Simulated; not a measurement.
# PtH₂O (singlet): one geometry, many settings at a displaced geometry (v2)

What do other methods and options give for PtH₂O (singlet) at this geometry, and how long do they take?

The runs use an electronic-structure code, Gaussian basis; the settings change from run to run.

14 further runs of the same task are left out: 3 for a known fault of the program, 2 that didn't finish, 9 set aside as unsound or not needed. Runs told in other sessions of the task aren't counted.

## (1) The system

The geometry is a PBE0/def2-TZVP stationary point (not a proven minimum) with its atoms shifted at random (size 0.100 Å). No spin-orbit coupling is included. Elements past krypton take def2 core potentials.

4 atoms, charge 0, spin multiplicity 1.

Atoms are counted from 1 here; the program's logs count them from 0.

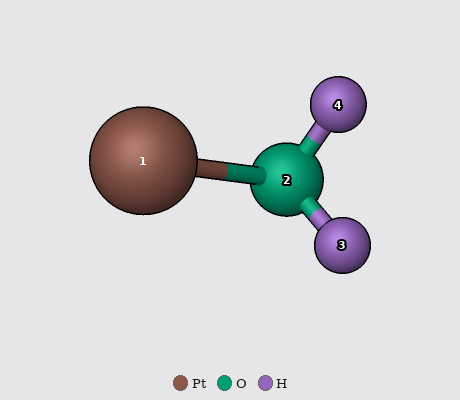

The structure; platinum brown, oxygen teal, hydrogen purple; atoms are numbered from 1 in the order of the file.

As a file:

```xyz
4
charge 0, multiplicity 1
Pt    0.0176   -0.0001    0.1731
O    -0.2624    0.0082   -1.8469
H     0.3345   -0.8014   -2.1021
H     0.4176    0.6978   -2.0839
```

## (2) HF/def2-SVP

in.yaml

```yaml
crystal:
  periodic: [false, false, false]
  atoms:
    - {symbol: Pt, position_ang: [0.017638, -0.000140, 0.173095]}
    - {symbol: O, position_ang: [-0.262444, 0.008234, -1.846865]}
    - {symbol: H, position_ang: [0.334458, -0.801449, -2.102132]}
    - {symbol: H, position_ang: [0.417567, 0.697800, -2.083918]}
basis:
  gaussian: {orbitals: def2-SVP}
magnetization: {spin_polarized: false}
hamiltonian: {xc: hf}
scf: {lower_state_search: off}
output: {forces: true, orbitals: {seedname: orbitals}}
```

On the command line:

```console
> dft run in.yaml --threads 1 --pin off --events-out ev --progress --plain --max-ram 2393MiB
```

Standard output:

```text
Functional definition: HF
  name "HF"
  cite "Fock, Z. Phys. 61, 126 (1930) doi:10.1007/BF01340294"
  parent pbe
  exchange = exact_x
  correlation = 0
these checks for a lower state are left out or cut short: stability, starts, cluster_reference, orbital_swaps, neighbouring_geometries, increment
558 factors; integrals over basis functions are off by at most 1.3e-3 eV
mean field evaluation 1: about -5283.3919 eV, gradient 3.8e1 eV
mean field evaluation 2: about -5283.3994 eV, gradient 3.8e1 eV
mean field evaluation 4: about -5287.4503 eV, gradient 3.4e0 eV
mean field evaluation 8: about -5287.5285 eV, gradient 2.1e-1 eV
mean field -5287.52970175 eV, -194.3131325231 hartree, gradient 2.9e-6 eV, S^2 0.000000; 0 other end points of the search recorded, 0 dependent functions left out
the calculation of the forces begins
reference -5287.52970175 eV, -194.3131325231 hartree; 14, 14 occupied and 42, 42 virtual orbitals, 558 factors
Total energy: -5287.52970175 eV, -194.3131325231 hartree
Atom 0 at     0.017638    -0.000140     0.173095 Å, force    -0.002340    -0.015058     1.332295 eV/Å
Atom 1 at    -0.262444     0.008234    -1.846865 Å, force     4.753542    -1.452746    -2.610976 eV/Å
Atom 2 at     0.334458    -0.801449    -2.102132 Å, force    -2.716971     2.367211     0.861804 eV/Å
Atom 3 at     0.417567     0.697800    -2.083918 Å, force    -2.034230    -0.899407     0.416877 eV/Å
Dipole moment:     0.350017    -0.036265    -0.434141 e Å
Checks for a lower state left out: stability, starts, cluster_reference, orbital_swaps, neighbouring_geometries, increment
```

It took 0.42 s on 1 thread of INTEL XEON PLATINUM 8581C at 2.10GHz, shared host.

## (3) CCSD(T)/def2-SVP

Changes to in.yaml since step 2:

```diff
@@ -10,4 +10,3 @@
 magnetization: {spin_polarized: false}
-hamiltonian: {xc: hf}
-scf: {lower_state_search: off}
-output: {forces: true, orbitals: {seedname: orbitals}}
+hamiltonian: {xc: {name: r2SCAN}}
+correlation: {method: ccsd_t, electrons: all, diis_vectors: 12}
```

Launched as before.

Standard output, shortened:

```text
Functional definition: r2SCAN
  name "r2SCAN"
  cite "Furness, Kaplan, Ning, Perdew & Sun, J. Phys. Chem. Lett. 11, 8208 (2020) doi:10.1021/acs.jpclett.0c02405"
  cite "Furness, Kaplan, Ning, Perdew & Sun, J. Phys. Chem. Lett. 11, 9248 (2020) doi:10.1021/acs.jpclett.0c03077"
  parent r2scan
[...]
558 factors; integrals over basis functions are off by at most 1.3e-3 eV
[...]
mean field -5323.79893559 eV, -195.6460022823 hartree, gradient 2.2e-6 eV, S^2 0.000000; 0 other end points of the search recorded, 0 dependent functions left out; unrestricted orbitals would lower it
[...]
reference -5286.91242718 eV, -194.2904481011 hartree; 14, 14 occupied and 42, 42 virtual orbitals, 558 factors
second order -15.97062453 eV of doubles, -0.45622165 eV of singles
cycle   1  -14.60568668 eV  change     1.8e0 eV  update   1.5e-1
[...]
cycle  12  -15.27903155 eV  change   -2.3e-5 eV  update   2.5e-5
perturbative correction -0.49186205 eV, -0.0180755969 hartree
Total energy: -5302.68332078 eV, -194.8700177510 hartree
```

It took 4.3 s on 1 thread of INTEL XEON PLATINUM 8581C at 2.10GHz, shared host.

From the report: correlation -15.7709 eV; T1 0.013; largest double amplitude 0.07. The orbitals are Kohn-Sham ones, so correlation energy and T1 don't compare with those on Hartree-Fock orbitals.

## (4) CCSD(T) on RHF/def2-SVP

Changes to in.yaml since step 3:

```diff
@@ -10,3 +10,3 @@
 magnetization: {spin_polarized: false}
-hamiltonian: {xc: {name: r2SCAN}}
-correlation: {method: ccsd_t, electrons: all, diis_vectors: 12}
+correlation: {method: ccsd_t, electrons: all}
+accuracy: high
```

Launched as before.

Standard output, shortened:

```text
Functional definition: HF
  name "HF"
  cite "Fock, Z. Phys. 61, 126 (1930) doi:10.1007/BF01340294"
  parent pbe
[...]
1219 factors; integrals over basis functions are off by at most 3.0e-9 eV
[...]
mean field -5287.52985863 eV, -194.3131382882 hartree, gradient 2.3e-8 eV, S^2 0.000000; 0 other end points of the search recorded, 0 dependent functions left out; unrestricted orbitals would lower it
reference -5287.52985863 eV, -194.3131382882 hartree; 14, 14 occupied and 42, 42 virtual orbitals, 1219 factors
second order -15.18217515 eV of doubles, -0.00000000 eV of singles
cycle   1  -14.14326766 eV  change     1.0e0 eV  update   1.4e-1
[...]
cycle  38  -14.72478086 eV  change    1.5e-9 eV  update   2.3e-9
perturbative correction -0.40502024 eV, -0.0148842193 hartree
Total energy: -5302.65965973 eV, -194.8691482232 hartree
```

Wall time 6.5 s (1 thread of INTEL XEON PLATINUM 8581C at 2.10GHz, shared host).

From the report: correlation -15.1298 eV; T1 0.028; largest double amplitude 0.07.

## (5) CCSD(T) on RHF/def2-TZVP

Changes to in.yaml since step 4:

```diff
@@ -8,5 +8,4 @@
 basis:
-  gaussian: {orbitals: def2-SVP}
+  gaussian: {orbitals: def2-TZVP}
 magnetization: {spin_polarized: false}
-correlation: {method: ccsd_t, electrons: all}
-accuracy: high
+correlation: {method: ccsd_t, electrons: outside_noble_gas}
```

Same command.

Standard output, shortened:

```text
Functional definition: HF
  name "HF"
  cite "Fock, Z. Phys. 61, 126 (1930) doi:10.1007/BF01340294"
  parent pbe
[...]
682 factors; integrals over basis functions are off by at most 1.0e-3 eV
[...]
mean field -5290.21828559 eV, -194.4119361567 hartree, gradient 2.6e-6 eV, S^2 0.000000; 0 other end points of the search recorded, 0 dependent functions left out; unrestricted orbitals would lower it
5 core orbitals not correlated: weight in the atoms' cores, before any rotation towards them, 0.999 or more for the frozen orbitals, at most 0.000 for the correlated occupied ones
reference -5290.21828559 eV, -194.4119361567 hartree; 9, 9 occupied and 69, 69 virtual orbitals, 682 factors
second order -15.02629531 eV of doubles, -0.00000000 eV of singles
cycle   1  -14.21874711 eV  change    8.1e-1 eV  update   9.8e-2
[...]
cycle  16  -14.65337279 eV  change    7.5e-6 eV  update   5.6e-6
perturbative correction -0.49274613 eV, -0.0181080861 hartree
Total energy: -5305.36440451 eV, -194.9685457604 hartree
```

Wall time 4.1 s (1 thread of INTEL XEON PLATINUM 8581C at 2.10GHz, shared host); peak memory 0.26 GiB.

From the report: correlation -15.1461 eV; T1 0.020; largest double amplitude 0.07.

## (6) CCSD(T)/def2-SVPD

Changes to in.yaml since step 5:

```diff
@@ -8,4 +8,7 @@
 basis:
-  gaussian: {orbitals: def2-TZVP}
+  gaussian: {orbitals: def2-SVPD}
 magnetization: {spin_polarized: false}
+hamiltonian: {xc: {name: PBE}}
 correlation: {method: ccsd_t, electrons: outside_noble_gas}
+scf: {lower_state_search: off}
+output: {forces: true}
```

Same command.

Standard output, shortened:

```text
Functional definition: PBE
  name "PBE"
  cite "Perdew, Burke & Ernzerhof, Phys. Rev. Lett. 77, 3865 (1996) doi:10.1103/PhysRevLett.77.3865"
  parent pbe
[...]
717 factors; integrals over basis functions are off by at most 1.1e-3 eV
[...]
mean field -5322.93331640 eV, -195.6141913639 hartree, gradient 4.9e-6 eV, S^2 0.000000; 0 other end points of the search recorded, 0 dependent functions left out
5 core orbitals not correlated: weight in the atoms' cores, before any rotation towards them, 0.999 or more for the frozen orbitals, at most 0.000 for the correlated occupied ones
reference -5286.81297273 eV, -194.2867932172 hartree; 9, 9 occupied and 60, 60 virtual orbitals, 717 factors
second order -14.10587207 eV of doubles, -0.53466743 eV of singles
cycle   1  -13.12020142 eV  change     1.5e0 eV  update   1.5e-1
[...]
cycle  21  -13.71902557 eV  change    6.4e-7 eV  update   1.2e-6
perturbative correction -0.54228790 eV, -0.0199287127 hartree
[...]
Total energy: -5301.07428619 eV, -194.8108868203 hartree
Atom 0 at     0.017638    -0.000140     0.173095 Å, force     0.002331    -0.021862     0.496936 eV/Å
Atom 1 at    -0.262444     0.008234    -1.846865 Å, force     2.756026    -1.278633    -1.388954 eV/Å
Atom 2 at     0.334458    -0.801449    -2.102132 Å, force    -1.779703     1.348802     0.658968 eV/Å
Atom 3 at     0.417567     0.697800    -2.083918 Å, force    -0.978654    -0.048308     0.233050 eV/Å
Dipole moment:     0.283302    -0.029844    -0.443692 e Å
Checks for a lower state left out: starts, cluster_reference, orbital_swaps, neighbouring_geometries, increment
```

It took 9 s on 1 thread of INTEL XEON PLATINUM 8581C at 2.10GHz, shared host; peak memory 0.28 GiB.

From the report: correlation -14.2613 eV; T1 0.020; largest double amplitude 0.07. The orbitals are Kohn-Sham ones, so correlation energy and T1 don't compare with those on Hartree-Fock orbitals.

## (7) The runs in one table

```
                                level         correlated  functions  energy (eV)    time
                          HF/def2-SVP                            56   -5287.5297  0.42 s
CCSD(T)/def2-SVP (on r2SCAN orbitals)                all         56   -5302.6833   4.3 s
              CCSD(T) on RHF/def2-SVP                all         56   -5302.6597   6.5 s
             CCSD(T) on RHF/def2-TZVP  outside noble gas         83   -5305.3644   4.1 s
  CCSD(T)/def2-SVPD (on PBE orbitals)  outside noble gas         74   -5301.0743     9 s
```

## (8) Outcome

| quantity | value |
| --- | --- |
| runs | 5 |
| quickest | HF/def2-SVP, 0.42 s |
| slowest | CCSD(T)/def2-SVPD (on PBE orbitals), 9 s |

In words: Total energies in different bases, with other cores or another treatment of relativity can't be set against each other. CCSD(T)/def2-SVPD (on PBE orbitals) took 21 times as long as HF/def2-SVP; the jobs differ in more than the method.

Hardware used for the timed runs behind this: one thread of Intel Xeon Platinum 8581C. The machines were shared with other jobs. The program was a development build.
